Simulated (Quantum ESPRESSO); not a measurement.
## Band-structure run, with input and output: Ba

System: Ba (1 atom in the cell).
Method: Kohn-Sham DFT of a periodic cell, PBEsol, GBRV 1.5 PBEsol, no spin polarisation (Quantum ESPRESSO 7.5).

The structure derives from an entry of the Crystallography Open Database.

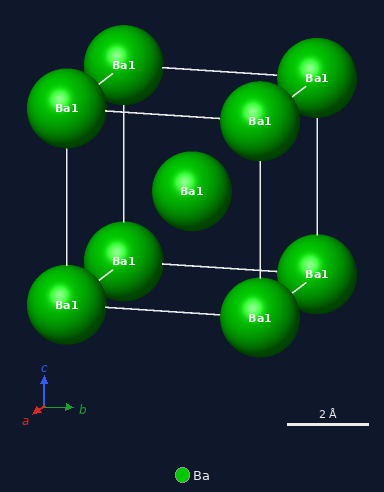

**Figure 1.** The structure as given in the input (spheres-only view of the cell 2 times as large as that of the calculation, set on its symmetry axes, seen slightly off an axis; atoms are numbered from 1 in the order of the input). An atom can appear more than once, as a periodic image.

### Input
```
&CONTROL
  calculation = 'scf'
  prefix = 'pwscf'
  outdir = './tmp'
  pseudo_dir = './pseudo'
  tprnfor = .true.
  tstress = .true.
  disk_io = 'low'
/
&SYSTEM
  ibrav = 0
  nat = 1
  ntyp = 1
  ecutwfc = 45
  ecutrho = 360
  nbnd = 10
  occupations = 'smearing'
  smearing = 'fd'
  degauss = 0.00367493
/
&ELECTRONS
  conv_thr = 2d-10
  electron_maxstep = 120
  mixing_beta = 0.5
/
ATOMIC_SPECIES
Ba   137.3270 ba_pbesol_v1.uspp.F.UPF
CELL_PARAMETERS angstrom
  -2.5065000000    2.5065000000    2.5065000000
   2.5065000000   -2.5065000000    2.5065000000
   2.5065000000    2.5065000000   -2.5065000000
ATOMIC_POSITIONS crystal
Ba     0.0000000000    0.0000000000    0.0000000000
K_POINTS automatic
8 8 8 0 0 0
```

### File bands.in
```
&CONTROL
  calculation = 'bands'
  prefix = 'pwscf'
  outdir = './tmp'
  pseudo_dir = './pseudo'
  disk_io = 'low'
  verbosity = 'high'
/
&SYSTEM
  ibrav = 0
  nat = 1
  ntyp = 1
  ecutwfc = 45
  ecutrho = 360
  nbnd = 10
  occupations = 'smearing'
  smearing = 'fd'
  degauss = 0.00367493
/
&ELECTRONS
  conv_thr = 1d-08
  electron_maxstep = 120
  mixing_beta = 0.5
  diago_full_acc = .true.
  startingwfc = 'random'
/
ATOMIC_SPECIES
Ba   137.3270 ba_pbesol_v1.uspp.F.UPF
CELL_PARAMETERS angstrom
  -2.5065000000    2.5065000000    2.5065000000
   2.5065000000   -2.5065000000    2.5065000000
   2.5065000000    2.5065000000   -2.5065000000
ATOMIC_POSITIONS crystal
Ba     0.0000000000    0.0000000000    0.0000000000
K_POINTS crystal
60
 0.0000000000  0.0000000000  0.0000000000 1
 0.0416666667 -0.0416666667  0.0416666667 1
 0.0833333333 -0.0833333333  0.0833333333 1
 0.1250000000 -0.1250000000  0.1250000000 1
 0.1666666667 -0.1666666667  0.1666666667 1
 0.2083333333 -0.2083333333  0.2083333333 1
 0.2500000000 -0.2500000000  0.2500000000 1
 0.2916666667 -0.2916666667  0.2916666667 1
 0.3333333333 -0.3333333333  0.3333333333 1
 0.3750000000 -0.3750000000  0.3750000000 1
 0.4166666667 -0.4166666667  0.4166666667 1
 0.4583333333 -0.4583333333  0.4583333333 1
 0.5000000000 -0.5000000000  0.5000000000 1
 0.4375000000 -0.4375000000  0.5000000000 1
 0.3750000000 -0.3750000000  0.5000000000 1
 0.3125000000 -0.3125000000  0.5000000000 1
 0.2500000000 -0.2500000000  0.5000000000 1
 0.1875000000 -0.1875000000  0.5000000000 1
 0.1250000000 -0.1250000000  0.5000000000 1
 0.0625000000 -0.0625000000  0.5000000000 1
 0.0000000000  0.0000000000  0.5000000000 1
 0.0000000000  0.0000000000  0.4444444444 1
 0.0000000000  0.0000000000  0.3888888889 1
 0.0000000000  0.0000000000  0.3333333333 1
 0.0000000000  0.0000000000  0.2777777778 1
 0.0000000000  0.0000000000  0.2222222222 1
 0.0000000000  0.0000000000  0.1666666667 1
 0.0000000000  0.0000000000  0.1111111111 1
 0.0000000000  0.0000000000  0.0555555556 1
 0.0000000000  0.0000000000  0.0000000000 1
 0.0227272727  0.0227272727  0.0227272727 1
 0.0454545455  0.0454545455  0.0454545455 1
 0.0681818182  0.0681818182  0.0681818182 1
 0.0909090909  0.0909090909  0.0909090909 1
 0.1136363636  0.1136363636  0.1136363636 1
 0.1363636364  0.1363636364  0.1363636364 1
 0.1590909091  0.1590909091  0.1590909091 1
 0.1818181818  0.1818181818  0.1818181818 1
 0.2045454545  0.2045454545  0.2045454545 1
 0.2272727273  0.2272727273  0.2272727273 1
 0.2500000000  0.2500000000  0.2500000000 1
 0.2708333333  0.1875000000  0.2708333333 1
 0.2916666667  0.1250000000  0.2916666667 1
 0.3125000000  0.0625000000  0.3125000000 1
 0.3333333333  0.0000000000  0.3333333333 1
 0.3541666667 -0.0625000000  0.3541666667 1
 0.3750000000 -0.1250000000  0.3750000000 1
 0.3958333333 -0.1875000000  0.3958333333 1
 0.4166666667 -0.2500000000  0.4166666667 1
 0.4375000000 -0.3125000000  0.4375000000 1
 0.4583333333 -0.3750000000  0.4583333333 1
 0.4791666667 -0.4375000000  0.4791666667 1
 0.5000000000 -0.5000000000  0.5000000000 1
 0.2500000000  0.2500000000  0.2500000000 1
 0.2083333333  0.2083333333  0.2916666667 1
 0.1666666667  0.1666666667  0.3333333333 1
 0.1250000000  0.1250000000  0.3750000000 1
 0.0833333333  0.0833333333  0.4166666667 1
 0.0416666667  0.0416666667  0.4583333333 1
 0.0000000000  0.0000000000  0.5000000000 1
```

Run on 2 threads of Arm Neoverse V1, 24 GiB of memory available, shared host.

Command:
```bash
OMP_NUM_THREADS=1 mpirun -n 2 pw.x -nk 2 -in pw.in > pw.out
OMP_NUM_THREADS=1 mpirun -n 2 pw.x -nk 2 -in bands.in > bands.out
```

### Output
```
This program is part of the open-source Quantum ESPRESSO suite
     for quantum simulation of materials; please cite
         "P. Giannozzi et al., J. Phys.:Condens. Matter 21 395502 (2009);
         "P. Giannozzi et al., J. Phys.:Condens. Matter 29 465901 (2017);
         "P. Giannozzi et al., J. Chem. Phys. 152 154105 (2020);
          URL
     in publications or presentations arising from this work. More details at

     Message from routine setup:
     using ibrav=0 with symmetry is DISCOURAGED, use correct ibrav instead

     K-points division:     npool     =       2
     Subspace diagonalization in iterative solution of the eigenvalue problem:
     a serial algorithm will be used

     G-vector sticks info
     --------------------
     sticks:   dense  smooth     PW     G-vecs:    dense   smooth      PW
     Sum        1821     917    311                49181    17357    3511

     Using Slab Decomposition

     bravais-lattice index     =            0
     lattice parameter (alat)  =       8.2040  a.u.
     unit-cell volume          =     425.0693 (a.u.)^3
     number of atoms/cell      =            1
     number of atomic types    =            1
     number of electrons       =        10.00
     number of Kohn-Sham states=           10
     kinetic-energy cutoff     =      45.0000  Ry
     charge density cutoff     =     360.0000  Ry
     scf convergence threshold =      2.0E-10
     mixing beta               =       0.5000
     number of iterations used =            8  plain     mixing
     Exchange-correlation= SLA  PW   PSX  PSC
                           (   1   4  10   8   0   0   0)

     celldm(1)=   8.204029  celldm(2)=   0.000000  celldm(3)=   0.000000
     celldm(4)=   0.000000  celldm(5)=   0.000000  celldm(6)=   0.000000

     crystal axes: (cart. coord. in units of alat)
               a(1) = (  -0.577350   0.577350   0.577350 )
               a(2) = (   0.577350  -0.577350   0.577350 )
               a(3) = (   0.577350   0.577350  -0.577350 )

     reciprocal axes: (cart. coord. in units 2 pi/alat)
               b(1) = ( -0.000000  0.866025  0.866025 )
               b(2) = (  0.866025 -0.000000  0.866025 )
               b(3) = (  0.866025  0.866025  0.000000 )

     PseudoPot. # 1 for Ba read from file:
     ba_pbesol_v1.uspp.F.UPF
     Pseudo is Ultrasoft + core correction, Zval = 10.0
     Generated by new atomic code, or converted to UPF format
     Using radial grid of  907 points,  7 beta functions with:
                l(1) =   0
                l(2) =   0
                l(3) =   1
                l(4) =   1
                l(5) =   2
                l(6) =   2
                l(7) =   3
     Q(r) pseudized with  6 coefficients,  rinner =    1.700   1.700   1.700
                                                       1.700   1.700   1.700
                                                       1.700

     atomic species   valence    mass     pseudopotential
     Ba               10.00   137.32700     Ba( 1.00)

     48 Sym. Ops., with inversion, found

   Cartesian axes

     site n.     atom                  positions (alat units)
         1        Ba     tau(   1) = (   0.0000000   0.0000000   0.0000000  )

     number of k points=    29  Fermi-Dirac smearing, width (Ry)=  0.0037
                       cart. coord. in units 2pi/alat
        k(    1) = (   0.0000000   0.0000000   0.0000000), wk =   0.0039062
        k(    2) = (   0.1082532   0.1082532   0.0000000), wk =   0.0468750
        k(    3) = (   0.2165064   0.2165064   0.0000000), wk =   0.0468750
        k(    4) = (   0.3247595   0.3247595   0.0000000), wk =   0.0468750
        k(    5) = (  -0.4330127  -0.4330127   0.0000000), wk =   0.0234375
        k(    6) = (   0.2165064   0.1082532   0.1082532), wk =   0.0937500
        k(    7) = (   0.3247595   0.2165064   0.1082532), wk =   0.1875000
        k(    8) = (   0.4330127   0.3247595   0.1082532), wk =   0.1875000
        k(    9) = (   0.4330127   0.2165064   0.2165064), wk =   0.0937500
        k(   10) = (   0.5412659   0.3247595   0.2165064), wk =   0.0937500
        k(   11) = (   0.2165064   0.2165064   0.2165064), wk =   0.0312500
        k(   12) = (   0.3247595   0.3247595   0.2165064), wk =   0.0937500
        k(   13) = (   0.4330127   0.4330127   0.2165064), wk =   0.0468750
        k(   14) = (   0.0000000   0.0000000   0.2165064), wk =   0.0234375
        k(   15) = (   0.4330127   0.3247595   0.3247595), wk =   0.0937500
        k(   16) = (   0.0000000  -0.1082532   0.3247595), wk =   0.0937500
        k(   17) = (  -0.0000000  -0.2165064   0.4330127), wk =   0.0937500
        k(   18) = (   0.1082532  -0.1082532   0.4330127), wk =   0.0937500
        k(   19) = (  -0.8660254  -0.3247595  -0.3247595), wk =   0.0468750
        k(   20) = (  -0.7577722  -0.2165064  -0.3247595), wk =   0.1875000
        k(   21) = (  -0.6495191  -0.2165064  -0.2165064), wk =   0.0312500
        k(   22) = (   0.4330127   0.4330127   0.4330127), wk =   0.0078125
        k(   23) = (   0.0000000   0.0000000   0.4330127), wk =   0.0234375
        k(   24) = (  -0.0000000  -0.1082532   0.5412659), wk =   0.0937500
        k(   25) = (  -0.8660254  -0.2165064  -0.2165064), wk =   0.0468750
        k(   26) = (  -0.7577722  -0.1082532  -0.2165064), wk =   0.0937500
        k(   27) = (  -0.0000000  -0.0000000   0.6495191), wk =   0.0234375
        k(   28) = (  -0.8660254  -0.1082532  -0.1082532), wk =   0.0468750
        k(   29) = (  -0.8660254  -0.8660254  -0.8660254), wk =   0.0039062

     Dense  grid:    49181 G-vectors     FFT dimensions: (  50,  50,  50)

     Smooth grid:    17357 G-vectors     FFT dimensions: (  36,  36,  36)

     Initial potential from superposition of free atoms

     starting charge       9.9862, renormalised to      10.0000

     negative rho (up, down):  9.680E-02 0.000E+00
     Starting wfcs are   13 randomized atomic wfcs

     Self-consistent Calculation

     iteration #  1     ecut=    45.00 Ry     beta= 0.50
     Davidson diagonalization with overlap
     ethr =  1.00E-02,  avg # of iterations =  2.6

     Threshold (ethr) on eigenvalues was too large:
     Diagonalizing with lowered threshold

     Davidson diagonalization with overlap
     ethr =  7.75E-06,  avg # of iterations =  6.6

     negative rho (up, down):  9.333E-02 0.000E+00

     total energy              =     -70.17192561 Ry
     estimated scf accuracy    <       0.00083451 Ry

     iteration #  2     ecut=    45.00 Ry     beta= 0.50
     Davidson diagonalization with overlap
     ethr =  8.35E-06,  avg # of iterations =  1.0

     negative rho (up, down):  9.026E-02 0.000E+00

     total energy              =     -70.17201175 Ry
     estimated scf accuracy    <       0.00020298 Ry

     iteration #  3     ecut=    45.00 Ry     beta= 0.50
     Davidson diagonalization with overlap
     ethr =  2.03E-06,  avg # of iterations =  2.0

     negative rho (up, down):  9.021E-02 0.000E+00

     total energy              =     -70.17202348 Ry
     estimated scf accuracy    <       0.00000407 Ry

     iteration #  4     ecut=    45.00 Ry     beta= 0.50
     Davidson diagonalization with overlap
     ethr =  4.07E-08,  avg # of iterations =  2.4

     negative rho (up, down):  9.019E-02 0.000E+00

     total energy              =     -70.17202443 Ry
     estimated scf accuracy    <       0.00000010 Ry

     iteration #  5     ecut=    45.00 Ry     beta= 0.50
     Davidson diagonalization with overlap
     ethr =  9.63E-10,  avg # of iterations =  3.0

     negative rho (up, down):  9.021E-02 0.000E+00

     total energy              =     -70.17202445 Ry
     estimated scf accuracy    <       0.00000005 Ry

     iteration #  6     ecut=    45.00 Ry     beta= 0.50
     Davidson diagonalization with overlap
     ethr =  4.65E-10,  avg # of iterations =  2.0

     negative rho (up, down):  9.021E-02 0.000E+00

     total energy              =     -70.17202445 Ry
     estimated scf accuracy    <          4.3E-10 Ry

     iteration #  7     ecut=    45.00 Ry     beta= 0.50
     Davidson diagonalization with overlap
     ethr =  4.32E-12,  avg # of iterations =  2.3

     negative rho (up, down):  9.021E-02 0.000E+00

     End of self-consistent calculation

          k = 0.0000 0.0000 0.0000 (  2171 PWs)   bands (ev):

   -23.0758  -7.9976  -7.9976  -7.9976   3.0260   7.6140   7.6140   7.6140
     9.0474   9.0474

          k = 0.1083 0.1083 0.0000 (  2167 PWs)   bands (ev):

   -23.0695  -8.0703  -8.0201  -7.9981   3.3134   7.3801   7.4443   7.8963
     8.7183   8.9957

          k = 0.2165 0.2165 0.0000 (  2170 PWs)   bands (ev):

   -23.0542  -8.2388  -8.0735  -7.9991   4.0383   6.9226   6.9408   8.7055
     8.7677   9.0178

          k = 0.3248 0.3248 0.0000 (  2182 PWs)   bands (ev):

   -23.0388  -8.3985  -8.1258  -8.0003   4.7166   6.5994   6.7730   9.0191
     9.2805   9.9187

          k =-0.4330-0.4330 0.0000 (  2162 PWs)   bands (ev):

   -23.0324  -8.4623  -8.1472  -8.0008   4.8921   6.4758   7.0290   8.9995
     9.5938  11.0459

          k = 0.2165 0.1083 0.1083 (  2162 PWs)   bands (ev):

   -23.0587  -8.1859  -8.0467  -8.0150   3.8310   7.0303   7.0840   8.4756
     8.4820   9.2078

          k = 0.3248 0.2165 0.1083 (  2165 PWs)   bands (ev):

   -23.0433  -8.3308  -8.1119  -8.0226   4.6171   6.5857   6.7550   8.6355
     9.4338   9.4963

          k = 0.4330 0.3248 0.1083 (  2168 PWs)   bands (ev):

   -23.0324  -8.4265  -8.1630  -8.0250   5.0738   6.4870   6.7653   8.8324
     9.5678  10.6291

          k = 0.4330 0.2165 0.2165 (  2162 PWs)   bands (ev):

   -23.0324  -8.3785  -8.1936  -8.0468   5.3441   6.2710   6.6481   8.7938
     9.4174  10.4859

          k = 0.5413 0.3248 0.2165 (  2167 PWs)   bands (ev):

   -23.0279  -8.3770  -8.2526  -8.0527   5.6415   6.3505   6.4989   8.9433
     9.4870  10.3771

          k = 0.2165 0.2165 0.2165 (  2178 PWs)   bands (ev):

   -23.0472  -8.3051  -8.0555  -8.0555   4.5003   6.6160   6.6160   9.0889
     9.0889   9.5106

          k = 0.3248 0.3248 0.2165 (  2165 PWs)   bands (ev):

   -23.0357  -8.3772  -8.1419  -8.0644   5.2662   6.3871   6.4424   9.2410
     9.4664  10.4711

          k = 0.4330 0.4330 0.2165 (  2168 PWs)   bands (ev):

   -23.0309  -8.3947  -8.1895  -8.0680   5.4737   6.3164   6.7127   9.2566
     9.6428  10.4286

          k = 0.0000 0.0000 0.2165 (  2162 PWs)   bands (ev):

   -23.0634  -8.0913  -8.0431  -8.0431   3.5888   7.4713   7.4713   7.8830
     7.9300   9.4192

          k = 0.4330 0.3248 0.3248 (  2181 PWs)   bands (ev):

   -23.0304  -8.3409  -8.2202  -8.1090   5.9006   6.2828   6.4170   9.4693
     9.5683   9.9555

          k = 0.0000-0.1083 0.3248 (  2162 PWs)   bands (ev):

   -23.0487  -8.2343  -8.0979  -8.0536   4.2868   6.8943   7.1762   7.9041
     8.5940   9.5976

          k =-0.0000-0.2165 0.4330 (  2163 PWs)   bands (ev):

   -23.0338  -8.3824  -8.1515  -8.0512   4.9681   6.5246   6.8709   8.2346
     9.5517   9.8079

          k = 0.1083-0.1083 0.4330 (  2166 PWs)   bands (ev):

   -23.0344  -8.3271  -8.1669  -8.0813   4.9954   6.3843   7.1253   8.0114
     9.1948   9.6286

          k =-0.8660-0.3248-0.3248 (  2162 PWs)   bands (ev):

   -23.0277  -8.4420  -8.1733  -8.0500   5.1495   6.6476   6.7571   8.1438
     9.8358  10.9571

          k =-0.7578-0.2165-0.3248 (  2169 PWs)   bands (ev):

   -23.0243  -8.3940  -8.2283  -8.0832   5.4978   6.2249   6.8196   8.2396
     9.4199  10.7846

          k =-0.6495-0.2165-0.2165 (  2169 PWs)   bands (ev):

   -23.0204  -8.3339  -8.3339  -8.0878   6.0700   6.0700   6.2714   9.0596
     9.0596  10.4357

          k = 0.4330 0.4330 0.4330 (  2136 PWs)   bands (ev):

   -23.0295  -8.2312  -8.2312  -8.2312   6.3121   6.3121   6.3121   9.2902
     9.6945   9.6945

          k = 0.0000 0.0000 0.4330 (  2178 PWs)   bands (ev):

   -23.0353  -8.2479  -8.1557  -8.1557   4.8841   6.5172   7.6158   7.6158
     8.6474   9.3476

          k =-0.0000-0.1083 0.5413 (  2156 PWs)   bands (ev):

   -23.0219  -8.3438  -8.2123  -8.1698   5.4433   6.0168   7.6201   7.8195
     9.2104   9.6139

          k =-0.8660-0.2165-0.2165 (  2172 PWs)   bands (ev):

   -23.0163  -8.3924  -8.2353  -8.1652   5.5653   5.9710   7.5594   7.6164
     9.9881  10.7697

          k =-0.7578-0.1083-0.2165 (  2161 PWs)   bands (ev):

   -23.0129  -8.3548  -8.2900  -8.1844   5.6865   5.7154   7.3240   8.6536
     9.2627  10.7551

          k =-0.0000-0.0000 0.6495 (  2154 PWs)   bands (ev):

   -23.0098  -8.3165  -8.2716  -8.2716   5.5174   5.5827   8.4960   8.4960
     8.9461   9.7427

          k =-0.8660-0.1083-0.1083 (  2176 PWs)   bands (ev):

   -23.0049  -8.3417  -8.2958  -8.2759   5.4157   5.4510   8.5445   8.7500
     9.8758  10.6086

          k =-0.8660-0.8660-0.8660 (  2214 PWs)   bands (ev):

   -23.0001  -8.3204  -8.3204  -8.3204   5.2614   5.2614   9.8013   9.8013
     9.8014  10.5474

     the Fermi energy is     5.7749 ev

!    total energy              =     -70.17202445 Ry
     estimated scf accuracy    <          1.6E-10 Ry
     smearing contrib. (-TS)   =      -0.00059565 Ry
     internal energy E=F+TS    =     -70.17142880 Ry

     The total energy is F=E-TS. E is the sum of the following terms:
     one-electron contribution =     -12.84913309 Ry
     hartree contribution      =       8.56257467 Ry
     xc contribution           =     -27.46876413 Ry
     ewald contribution        =     -38.41610626 Ry

     convergence has been achieved in   7 iterations

     negative rho (up, down):  9.021E-02 0.000E+00

     Forces acting on atoms (cartesian axes, Ry/au):

     atom    1 type  1   force =     0.00000000    0.00000000    0.00000000

     Total force =     0.000000     Total SCF correction =     0.000000

     Computing stress (Cartesian axis) and pressure

     negative rho (up, down):  9.021E-02 0.000E+00
          total   stress  (Ry/bohr**3)                   (kbar)     P=       -7.08
  -0.00004814   0.00000000   0.00000000           -7.08        0.00        0.00
   0.00000000  -0.00004814   0.00000000            0.00       -7.08        0.00
   0.00000000   0.00000000  -0.00004814            0.00        0.00       -7.08

=------------------------------------------------------------------------------=
   JOB DONE.
=------------------------------------------------------------------------------=
```

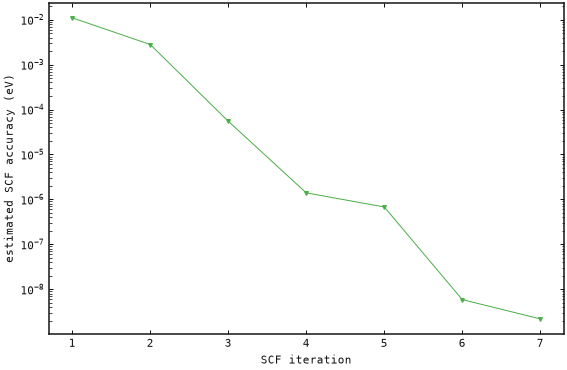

**Figure 2.** Convergence of the self-consistent field: estimated SCF accuracy against the iteration. The field takes 7 iterations in all.

### Key numbers

| quantity | value |
| --- | --- |
| outcome | converged |
| space group (tolerance 0.01 Å) | Im-3m (229) |
| electrons treated | 10 |
| free energy | −954.7390 eV |
| Fermi energy | 5.775 eV |
| gap on the k-point mesh | none (metallic) |
| pressure | −0.71 GPa |
| largest force (length of the vector) | under 0.001 eV/Å |
| wall time | 21 s (CPU time 42 s) |
| peak memory | 0.42 GiB |

### Remarks

Notes on the run: negative rho.
